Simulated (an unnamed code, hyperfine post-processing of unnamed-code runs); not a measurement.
# Reading the 7Li spectrum of LiMnPO4

Calculated values: DFT, PBEsol+U, plane-wave PAW, default files (PAW set soft_2), collinear spin, scalar-relativistic (unnamed code), contact and point-dipole shifts scaled to 340 K with Θ = 0 K (a pure Curie law); spin-only moments, above the ordering temperature.

```cif
data_structure
_symmetry_space_group_name_H-M 'P 1'
_symmetry_Int_Tables_number 1
_cell_length_a 6.3248
_cell_length_b 5.6306
_cell_length_c 8.4994
_cell_angle_alpha 90.000
_cell_angle_beta 90.001
_cell_angle_gamma 90.000
_cell_volume 302.68
loop_
_atom_site_label
_atom_site_type_symbol
_atom_site_fract_x
_atom_site_fract_y
_atom_site_fract_z
_atom_site_occupancy
Mn1 Mn 0.50082 0.75000 0.24966 1
Mn2 Mn 0.49918 0.25000 0.75034 1
Mn3 Mn 0.99899 0.25000 0.74969 1
Mn4 Mn 0.00101 0.75000 0.25031 1
P5 P 0.75131 0.25000 0.39742 1
P6 P 0.74853 0.75000 0.89740 1
P7 P 0.25147 0.25000 0.10260 1
P8 P 0.24869 0.75000 0.60258 1
O9 O 0.74914 0.52827 0.78356 1
O10 O 0.74914 0.97173 0.78356 1
O11 O 0.75071 0.02825 0.28356 1
O12 O 0.75071 0.47175 0.28356 1
O13 O 0.24929 0.52825 0.71644 1
O14 O 0.24929 0.97175 0.71644 1
O15 O 0.25086 0.47173 0.21644 1
O16 O 0.25086 0.02827 0.21644 1
O17 O 0.54690 0.75000 0.99827 1
O18 O 0.95295 0.25000 0.49835 1
O19 O 0.04705 0.75000 0.50165 1
O20 O 0.45310 0.25000 0.00173 1
O21 O 0.55045 0.25000 0.49936 1
O22 O 0.94932 0.75000 0.99936 1
O23 O 0.05068 0.25000 0.00064 1
O24 O 0.44955 0.75000 0.50064 1
Li25 Li 0.75173 0.25000 0.08607 1
Li26 Li 0.74796 0.75000 0.58601 1
Li27 Li 0.25204 0.25000 0.41399 1
Li28 Li 0.24827 0.75000 0.91393 1
```

7Li MAS at 2.35 T (38.9 MHz), 30 kHz, 340 K; contact and dipolar shift alone, no orbital or quadrupolar part; lines under 1.5 % of the strongest are left out. Lines of the NMR spectrum (strongest = 100):

| position (ppm) | intensity |
| --- | --- |
| -1557.7 | 1.6 |
| -786.2 | 6.5 |
| -14.8 | 100 |
| 756.6 | 8.6 |

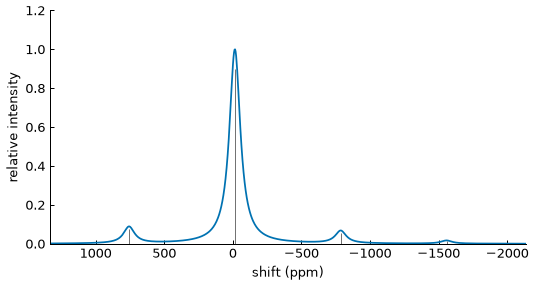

The NMR spectrum, broadened with Lorentzians of width 96 ppm; bars mark the lines.

**Question.** Which lines are isotropic ones rather than spinning sidebands, and which Li atoms give them?

Sidebands are spaced by 771 ppm (the spinning rate over the resonance of 38.9 MHz). An isotropic line need not be the tallest: it is the area-weighted centre of its own family of sidebands, and the one that stays put when the rate is changed. Isotropic shifts: -15 ppm for atom 25 and the 3 atoms equivalent to it (6 Mn through links of 102 to 108° (6)), reduced anisotropy -792 ppm.

Measured cost: 64 s on 4 threads of Arm Neoverse V1, shared host (unnamed code, SCF and fields at the nuclei, PBEsol+U, spin-polarised, LiMnPO4, 28 atoms, k-mesh 4×4×3, cutoff 420 eV).

[Logs are printed without paths, hosts, clocks, repeated set-up lines and the standing remarks that a program may print on its own settings, such as how far it seeks lower states.]

[Hosts, paths, dates, database ids (printed as entryN), source tags and the programs' standing remarks are cut or masked in the printed files.]
